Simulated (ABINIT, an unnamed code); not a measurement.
# A GW chain in ABINIT: BP (P6_3mc), part 2 of 3

Aim: the G0W0 gap of BP (P6_3mc) on LDA, step by step.

ABINIT 10.8.3.22 (patched build); LDA and many-body steps on it, plane waves. Known limits of the many-body steps: not at the basis limit; coarse k mesh.

So far. Step 2 (Ground state): The gap is indirect, with the least direct gap 1.80 eV higher.

**3. Bands along the symmetry lines**

Level of this step: DFT, LDA, plane waves, norm-conserving pseudopotentials (ABINIT).

Levels along a band path, at the cheap level, show where the edges lie and whether the meshes to come will hold them.

The input, run.abi:

```
acell 3*1.0 Angstrom
rprim 
  3.188315636131 0.000000000018 0.000000000000
  -1.594157818081 2.761162336164 0.000000000000
  0.000000000000 0.000000000000 5.290073530000
ntypat 2
znucl 5 15
natom 4
typat 1 1 2 2
xred 
  0.666666666667 0.333333333333 0.500407340000
  0.333333333333 0.666666666667 0.000407340000
  0.666666666667 0.333333333333 0.874592660000
  0.333333333333 0.666666666667 0.374592660000
pp_dirpath "pseudos"
pseudos "B.upf, P.upf"
ecut 34
iscf -2
irdden 1
kptopt 0
nkpt 75
kpt 
  0.00000000 0.00000000 0.00000000
  0.06250000 0.00000000 0.00000000
  0.12500000 0.00000000 0.00000000
  0.18750000 0.00000000 0.00000000
  0.25000000 0.00000000 0.00000000
  0.31250000 0.00000000 0.00000000
  0.37500000 0.00000000 0.00000000
  0.43750000 0.00000000 0.00000000
  0.50000000 0.00000000 0.00000000
  0.47916667 0.04166667 0.00000000
  0.45833333 0.08333333 0.00000000
  0.43750000 0.12500000 0.00000000
  0.41666666 0.16666666 0.00000000
  0.39583333 0.20833333 0.00000000
  0.37500000 0.25000000 0.00000000
  0.35416666 0.29166666 0.00000000
  0.33333333 0.33333333 0.00000000
  0.29166666 0.29166666 0.00000000
  0.25000000 0.25000000 0.00000000
  0.20833333 0.20833333 0.00000000
  0.16666666 0.16666666 0.00000000
  0.12500000 0.12500000 0.00000000
  0.08333333 0.08333333 0.00000000
  0.04166667 0.04166667 0.00000000
  0.00000000 0.00000000 0.00000000
  0.00000000 0.00000000 0.06250000
  0.00000000 0.00000000 0.12500000
  0.00000000 0.00000000 0.18750000
  0.00000000 0.00000000 0.25000000
  0.00000000 0.00000000 0.31250000
  0.00000000 0.00000000 0.37500000
  0.00000000 0.00000000 0.43750000
  0.00000000 0.00000000 0.50000000
  0.06250000 0.00000000 0.50000000
  0.12500000 0.00000000 0.50000000
  0.18750000 0.00000000 0.50000000
  0.25000000 0.00000000 0.50000000
  0.31250000 0.00000000 0.50000000
  0.37500000 0.00000000 0.50000000
  0.43750000 0.00000000 0.50000000
  0.50000000 0.00000000 0.50000000
  0.47916667 0.04166667 0.50000000
  0.45833333 0.08333333 0.50000000
  0.43750000 0.12500000 0.50000000
  0.41666666 0.16666666 0.50000000
  0.39583333 0.20833333 0.50000000
  0.37500000 0.25000000 0.50000000
  0.35416666 0.29166666 0.50000000
  0.33333333 0.33333333 0.50000000
  0.29166666 0.29166666 0.50000000
  0.25000000 0.25000000 0.50000000
  0.20833333 0.20833333 0.50000000
  0.16666666 0.16666666 0.50000000
  0.12500000 0.12500000 0.50000000
  0.08333333 0.08333333 0.50000000
  0.04166667 0.04166667 0.50000000
  0.00000000 0.00000000 0.50000000
  0.50000000 0.00000000 0.50000000
  0.50000000 0.00000000 0.43750000
  0.50000000 0.00000000 0.37500000
  0.50000000 0.00000000 0.31250000
  0.50000000 0.00000000 0.25000000
  0.50000000 0.00000000 0.18750000
  0.50000000 0.00000000 0.12500000
  0.50000000 0.00000000 0.06250000
  0.50000000 -0.00000000 0.00000000
  0.33333333 0.33333333 0.50000000
  0.33333333 0.33333333 0.43750000
  0.33333333 0.33333333 0.37500000
  0.33333333 0.33333333 0.31250000
  0.33333333 0.33333333 0.25000000
  0.33333333 0.33333333 0.18750000
  0.33333333 0.33333333 0.12500000
  0.33333333 0.33333333 0.06250000
  0.33333333 0.33333333 0.00000000
istwfk *1
nband 15
nbdbuf 2
tolwfr 1e-08
nstep 40
prtwf 0
prtvol 0
indata_prefix "in"
outdata_prefix "out"
tmpdata_prefix "tmp"
```

The run is started by

```
$ abinit run.abi > log
```

Numbers of over 12 decimals in the logs are rounded to 6 here.

What it wrote:

```text
.Version 10.8.3.22 of ABINIT. v10.8.2 released Aug 2026.

 Symmetries : space group P6_3 m c (#186); Bravais hP (primitive hexag.)
[... echo of the input left out ...]
== DATASET  1 ==================================================================
-   mpi_nproc: 1, omp_nthreads: -1 (-1 if OMP is not activated)

--- !DatasetInfo
iteration_state: {dtset: 1, }
dimensions: {natom: 4, nkpt: 75, mband: 15, nsppol: 1, nspinor: 1, nspden: 1, mpw: 3006, }
cutoff_energies: {ecut:  34.0, pawecutdg:  -1.0, }
electrons: {nelect:   1.60000000E+01, charge:   0.00000000E+00, occopt:   1.00000000E+00, tsmear:   1.00000000E-02, }

 Real(R)+Recip(G) space primitive vectors, cartesian coordinates (Bohr,Bohr^-1):
 R(1)=  6.0250434  0.0000000  0.0000000  G(1)=  0.1659739  0.0958251  0.0000000
 R(2)= -3.0125217  5.2178406  0.0000000  G(2)=  0.0000000  0.1916502  0.0000000
 R(3)=  0.0000000  0.0000000  9.9967902  G(3)=  0.0000000  0.0000000  0.1000321
 Unit cell volume ucvol=  3.1427625E+02 bohr^3
 Angles (23,13,12)=  9.00000000E+01  9.00000000E+01  1.20000000E+02 degrees

 getcut: wavevector=  0.0000  0.0000  0.0000  ngfft=  32  32  54
         ecut(hartree)=     34.000   => boxcut(ratio)=   2.02342

--- Pseudopotential description ------------------------------------------------
- B Generated using ONCVPSP code by D. R. Hamann
-  5.00000   3.00000  180309                  znucl, zion, pspdat
12 -1012 1 -1 1498                            pspcod,pspxc,lmax,lloc,mmax
     nproj     2     2     0
  pspatm : epsatm=    3.19369156
         --- l  ekb(1:nproj) -->
             0    8.437831    1.245441
             1   -3.670611   -0.766497
 pspatm: atomic psp has been read  and splines computed

- P Generated using ONCVPSP code by D. R. Hamann
- 15.00000   5.00000  180309                  znucl, zion, pspdat
12 -1012 2 -1 1298                            pspcod,pspxc,lmax,lloc,mmax
     nproj     2     2     2
  pspatm : epsatm=    7.03163270
         --- l  ekb(1:nproj) -->
             0    6.795192    1.078292
[...]
pspatm: atomic psp has been read  and splines computed

--------------------------------------------------------------------------------

================================================================================
 prteigrs : about to open file out_EIG
 Non-SCF case, kpt    1 (  0.00000  0.00000  0.00000), residuals and eigenvalues=
  7.18E-09  2.76E-09  7.13E-09  4.10E-09  7.85E-09  7.82E-09  3.89E-09  7.78E-09
  2.27E-09  5.06E-09  4.40E-09  7.10E-09  4.84E-09  6.50E-09  4.33E-06
 -2.9922E-01 -1.8008E-01 -6.4217E-02  2.0195E-01  2.0195E-01  2.6336E-01
  2.7940E-01  2.7940E-01  3.7971E-01  3.7971E-01  3.9606E-01  3.9734E-01
[...]
Non-SCF case, kpt    2 (  0.06250  0.00000  0.00000), residuals and eigenvalues=
  9.06E-09  9.87E-09  6.24E-09  4.34E-09  7.29E-09  2.73E-09  7.30E-09  3.22E-09
[...]
Non-SCF case, kpt   74 (  0.33333  0.33333  0.06250), residuals and eigenvalues=
[...]
Non-SCF case, kpt   75 (  0.33333  0.33333  0.00000), residuals and eigenvalues=
[...]
-1.3951E-01 -1.3951E-01  2.7906E-03  1.1175E-02  1.1175E-02  9.4802E-02
  9.4802E-02  1.0251E-01  3.1339E-01  5.4665E-01  5.4665E-01  5.5833E-01
[...]
--- !ResultsGS
iteration_state: {dtset: 1, }
comment   : Summary of ground state results
lattice_vectors:
- [  6.0250434,   0.0000000,   0.0000000, ]
- [ -3.0125217,   5.2178406,   0.0000000, ]
- [  0.0000000,   0.0000000,   9.9967902, ]
lattice_lengths: [   6.02504,    6.02504,    9.99679, ]
lattice_angles: [ 90.000,  90.000, 120.000, ] # degrees, (23, 13, 12)
lattice_volume:   3.1427625E+02
convergence: {deltae:  0.000E+00, res2:  0.000E+00, residm:  9.999E-09, diffor:  0.000E+00, }
etotal    :  -1.98888109E+01
entropy   :   0.00000000E+00
fermie    :   2.79400463E-01
cartesian_stress_tensor: null
pressure_GPa: null
xred      :
- [  6.6667E-01,   3.3333E-01,   5.0041E-01,  B]
- [  3.3333E-01,   6.6667E-01,   4.0734E-04,  B]
- [  6.6667E-01,   3.3333E-01,   8.7459E-01,  P]
- [  3.3333E-01,   6.6667E-01,   3.7459E-01,  P]
cartesian_forces: null
force_length_stats: {min: null, max: null, mean: null, }

 Integrated electronic density in atomic spheres:
 ------------------------------------------------
 Atom  Sphere_radius  Integrated_density
[...]
================================================================================

 ----iterations are completed or convergence reached----

 Mean square residual over all n,k,spin=   51.331E-10; max=  99.995E-10
 reduced coordinates (array xred) for    4 atoms
[...]
0.666666666667      0.333333333333      0.874592660000
       0.333333333333      0.666666666667      0.374592660000

 cartesian coordinates (angstrom) at end:
    1      1.594158     0.920387     2.647192
    2     -1.033e-11     1.840775     0.00215486
    3      1.594158     0.920387     4.626659
    4     -1.033e-11     1.840775     1.981623
 length scales=  1.889726125908  1.889726125908  1.889726125908 bohr
              =  1.000000000000  1.000000000000  1.000000000000 angstroms
 prteigrs : about to open file out_EIG
 Eigenvalues (hartree) for nkpt=  75  k points:
 kpt#   1, nband= 15, wtk=  1.00000, kpt=  0.0000  0.0000  0.0000 (reduced coord)
[...]
kpt#   2, nband= 15, wtk=  1.00000, kpt=  0.0625  0.0000  0.0000 (reduced coord)
[...]
kpt#   3, nband= 15, wtk=  1.00000, kpt=  0.1250  0.0000  0.0000 (reduced coord)
[...]
kpt#  74, nband= 15, wtk=  1.00000, kpt=  0.3333  0.3333  0.0625 (reduced coord)
  -0.13917   -0.13917    0.00341    0.00833    0.00833    0.09852    0.09852    0.10073
   0.31648    0.53232    0.53232    0.55800    0.57102    0.57102    0.61615
 kpt#  75, nband= 15, wtk=  1.00000, kpt=  0.3333  0.3333  0.0000 (reduced coord)
  -0.13951   -0.13951    0.00279    0.01117    0.01117    0.09480    0.09480    0.10251
   0.31339    0.54665    0.54665    0.55833    0.57058    0.57058    0.60290

== END DATASET(S) ==============================================================
================================================================================

 -outvars: echo values of variables after computation  --------
            nband          15
             nkpt          75
          spgroup         186
 [... the other variables as echoed above ...]

 Calculation completed.
```

This step gave:

```yaml
gap: 0.9249 eV
k_of_the_valence_top: 0, 0, 0
k_of_the_conduction_bottom: 0.3333, 0.3333, 0
least_direct_gap: 2.730 eV
```

The gap is 0.925 eV, as in the run before at this level.

Electronic bands along the path, in eV, zero at the top of the highest filled band; v1 is the highest filled band, c1 the lowest empty one:

| point | v4 | v3 | v2 | v1 | c1 | c2 | c3 | c4 |
| --- | --- | --- | --- | --- | --- | --- | --- | --- |
| Γ | -2.11 | -0.44 | 0.00 | 0.00 | 2.73 | 2.73 | 3.17 | 3.21 |
| M | -6.41 | -4.34 | -4.25 | -2.06 | 1.13 | 3.70 | 4.45 | 4.66 |
| K | -7.30 | -5.02 | -5.02 | -4.81 | 0.92 | 7.27 | 7.27 | 7.59 |
| Γ | -2.11 | -0.44 | 0.00 | 0.00 | 2.73 | 2.73 | 3.17 | 3.21 |
| A | -1.28 | -1.28 | -1.28 | -1.28 | 3.67 | 3.67 | 4.13 | 4.13 |
| L | -3.44 | -3.44 | -3.32 | -3.32 | 2.12 | 2.12 | 2.67 | 2.67 |
| H | -6.50 | -6.50 | -2.85 | -2.85 | 3.13 | 3.13 | 4.78 | 4.78 |
| A | -1.28 | -1.28 | -1.28 | -1.28 | 3.67 | 3.67 | 4.13 | 4.13 |
| jump to L | -3.44 | -3.44 | -3.32 | -3.32 | 2.12 | 2.12 | 2.67 | 2.67 |
| M | -6.41 | -4.34 | -4.25 | -2.06 | 1.13 | 3.70 | 4.45 | 4.66 |
| jump to H | -6.50 | -6.50 | -2.85 | -2.85 | 3.13 | 3.13 | 4.78 | 4.78 |
| K | -7.30 | -5.02 | -5.02 | -4.81 | 0.92 | 7.27 | 7.27 | 7.59 |

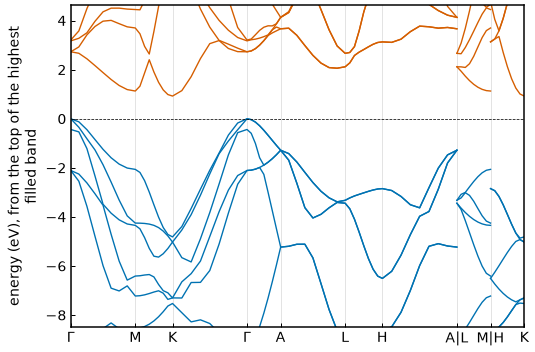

Electronic bands along the path; lines of filled and empty bands in two colours.

**4. Empty states on the mesh, 3×3×2 mesh, 123 bands**

The sums over transitions need many empty states on a uniform mesh; this step solves for them.

The input, run.abi:

```
acell 3*1.0 Angstrom
rprim 
  3.188315636131 0.000000000018 0.000000000000
  -1.594157818081 2.761162336164 0.000000000000
  0.000000000000 0.000000000000 5.290073530000
ntypat 2
znucl 5 15
natom 4
typat 1 1 2 2
xred 
  0.666666666667 0.333333333333 0.500407340000
  0.333333333333 0.666666666667 0.000407340000
  0.666666666667 0.333333333333 0.874592660000
  0.333333333333 0.666666666667 0.374592660000
pp_dirpath "pseudos"
pseudos "B.upf, P.upf"
ecut 34
ngkpt 3 3 2
nshiftk 1
shiftk 0 0 0
kptopt 1
chksymbreak 0
iscf -2
irdden 1
istwfk *1
nband 123
nbdbuf 10
tolwfr 1e-09
nstep 60
prtvol 0
indata_prefix "in"
outdata_prefix "out"
tmpdata_prefix "tmp"
```

The run is started by

```
$ abinit run.abi > log
```

What it wrote:

```text
.Version 10.8.3.22 of ABINIT. v10.8.2 released Aug 2026.

 Symmetries : space group P6_3 m c (#186); Bravais hP (primitive hexag.)
[... echo of the input left out ...]
== DATASET  1 ==================================================================
-   mpi_nproc: 1, omp_nthreads: -1 (-1 if OMP is not activated)

--- !DatasetInfo
iteration_state: {dtset: 1, }
dimensions: {natom: 4, nkpt: 6, mband: 123, nsppol: 1, nspinor: 1, nspden: 1, mpw: 2994, }
cutoff_energies: {ecut:  34.0, pawecutdg:  -1.0, }
electrons: {nelect:   1.60000000E+01, charge:   0.00000000E+00, occopt:   1.00000000E+00, tsmear:   1.00000000E-02, }

 Real(R)+Recip(G) space primitive vectors, cartesian coordinates (Bohr,Bohr^-1):
 R(1)=  6.0250434  0.0000000  0.0000000  G(1)=  0.1659739  0.0958251  0.0000000
 R(2)= -3.0125217  5.2178406  0.0000000  G(2)=  0.0000000  0.1916502  0.0000000
 R(3)=  0.0000000  0.0000000  9.9967902  G(3)=  0.0000000  0.0000000  0.1000321
 Unit cell volume ucvol=  3.1427625E+02 bohr^3
 Angles (23,13,12)=  9.00000000E+01  9.00000000E+01  1.20000000E+02 degrees

 getcut: wavevector=  0.0000  0.0000  0.0000  ngfft=  32  32  54
         ecut(hartree)=     34.000   => boxcut(ratio)=   2.02342

--- Pseudopotential description ------------------------------------------------
- B Generated using ONCVPSP code by D. R. Hamann
-  5.00000   3.00000  180309                  znucl, zion, pspdat
12 -1012 1 -1 1498                            pspcod,pspxc,lmax,lloc,mmax
     nproj     2     2     0
  pspatm : epsatm=    3.19369156
         --- l  ekb(1:nproj) -->
             0    8.437831    1.245441
             1   -3.670611   -0.766497
 pspatm: atomic psp has been read  and splines computed

- P Generated using ONCVPSP code by D. R. Hamann
- 15.00000   5.00000  180309                  znucl, zion, pspdat
12 -1012 2 -1 1298                            pspcod,pspxc,lmax,lloc,mmax
     nproj     2     2     2
  pspatm : epsatm=    7.03163270
         --- l  ekb(1:nproj) -->
             0    6.795192    1.078292
[...]
pspatm: atomic psp has been read  and splines computed

--------------------------------------------------------------------------------

================================================================================
 prteigrs : about to open file out_EIG
 Non-SCF case, kpt    1 (  0.00000  0.00000  0.00000), residuals and eigenvalues=
  4.59E-11  6.46E-10  1.20E-10  2.21E-10  7.33E-10  9.24E-10  6.30E-11  3.48E-10
  7.57E-11  5.84E-10  7.30E-10  8.35E-10  4.67E-10  6.92E-10  4.18E-11  4.60E-11
  7.80E-11  4.84E-10  1.15E-10  4.06E-11  4.43E-11  1.32E-10  6.70E-11  1.21E-10
[...]
-2.9922E-01 -1.8008E-01 -6.4217E-02  2.0195E-01  2.0195E-01  2.6336E-01
  2.7940E-01  2.7940E-01  3.7971E-01  3.7971E-01  3.9606E-01  3.9734E-01
  4.9041E-01  4.9041E-01  5.6427E-01  6.2011E-01  6.2011E-01  6.5184E-01
[...]
3.3233E+00  3.3537E+00  3.3537E+00  3.4067E+00  3.4067E+00  3.4294E+00
  3.4355E+00  3.4457E+00  3.4805E+00  3.4805E+00  3.5626E+00  3.5705E+00
[...]
prteigrs : prtvol=0 or 1, do not print more k-points.

--- !ResultsGS
iteration_state: {dtset: 1, }
comment   : Summary of ground state results
lattice_vectors:
- [  6.0250434,   0.0000000,   0.0000000, ]
- [ -3.0125217,   5.2178406,   0.0000000, ]
- [  0.0000000,   0.0000000,   9.9967902, ]
lattice_lengths: [   6.02504,    6.02504,    9.99679, ]
lattice_angles: [ 90.000,  90.000, 120.000, ] # degrees, (23, 13, 12)
lattice_volume:   3.1427625E+02
convergence: {deltae:  0.000E+00, res2:  0.000E+00, residm:  9.989E-10, diffor:  0.000E+00, }
etotal    :  -1.98888109E+01
entropy   :   0.00000000E+00
fermie    :   2.79400463E-01
cartesian_stress_tensor: null
pressure_GPa: null
xred      :
- [  6.6667E-01,   3.3333E-01,   5.0041E-01,  B]
- [  3.3333E-01,   6.6667E-01,   4.0734E-04,  B]
- [  6.6667E-01,   3.3333E-01,   8.7459E-01,  P]
- [  3.3333E-01,   6.6667E-01,   3.7459E-01,  P]
cartesian_forces: null
force_length_stats: {min: null, max: null, mean: null, }

 Integrated electronic density in atomic spheres:
 ------------------------------------------------
 Atom  Sphere_radius  Integrated_density
[...]
================================================================================

 ----iterations are completed or convergence reached----

 Mean square residual over all n,k,spin=   35.473E-11; max=  99.889E-11
 reduced coordinates (array xred) for    4 atoms
[...]
0.333333333333      0.666666666667      0.374592660000

 cartesian coordinates (angstrom) at end:
    1      1.594158     0.920387     2.647192
    2     -1.033e-11     1.840775     0.00215486
    3      1.594158     0.920387     4.626659
    4     -1.033e-11     1.840775     1.981623
 length scales=  1.889726125908  1.889726125908  1.889726125908 bohr
              =  1.000000000000  1.000000000000  1.000000000000 angstroms
 prteigrs : about to open file out_EIG
 Eigenvalues (hartree) for nkpt=   6  k points:
 kpt#   1, nband=123, wtk=  0.05556, kpt=  0.0000  0.0000  0.0000 (reduced coord)
[...]
3.23620    3.23620    3.24176    3.32329    3.32329    3.35372    3.35372    3.40668
   3.40668    3.42936    3.43548    3.44565    3.48049    3.48049    3.56261    3.57051
   3.57104    3.59598    3.60025
 prteigrs : prtvol=0 or 1, do not print more k-points.

== END DATASET(S) ==============================================================
================================================================================

 -outvars: echo values of variables after computation  --------
            nband         123
             nkpt           6
          spgroup         186
 [... the other variables as echoed above ...]

 Calculation completed.
```

Numbers from this step:

```yaml
gap: 0.9249 eV
k_of_the_valence_top: 0, 0, 0
k_of_the_conduction_bottom: 0.3333, 0.3333, 0
least_direct_gap: 2.730 eV
k_points_computed: 6
lowest_point_of_the_top_converged_band_above_the_valence_top: 79.1215 eV
```

On this mesh the gap is 0.925 eV.

[end of part 2 of 3]

[Paths, hosts, dates, memory and timing lines, banners, echoed tables and standing remarks are left out of the program output.]

[Logs are printed without paths, hosts, clocks, repeated set-up lines and the standing remarks that a program may print on its own settings, such as how far it seeks lower states.]

[Runs of the session that timed out or met a known fault of the program may be left out.]

[Hosts, paths, dates, database ids (printed as entryN), source tags and the programs' standing remarks are cut or masked in the printed files.]

[G0W0 gaps are taken among the corrected bands and points alone; a level outside them can change the order at an edge.]

[Where the unnamed code stands beside ABINIT at settings called matched, ABINIT's density can come from a denser mesh and the files from another edition; pairs whose starting gaps differed by over 0.03 eV were left out, so agreement reads better than it is.]
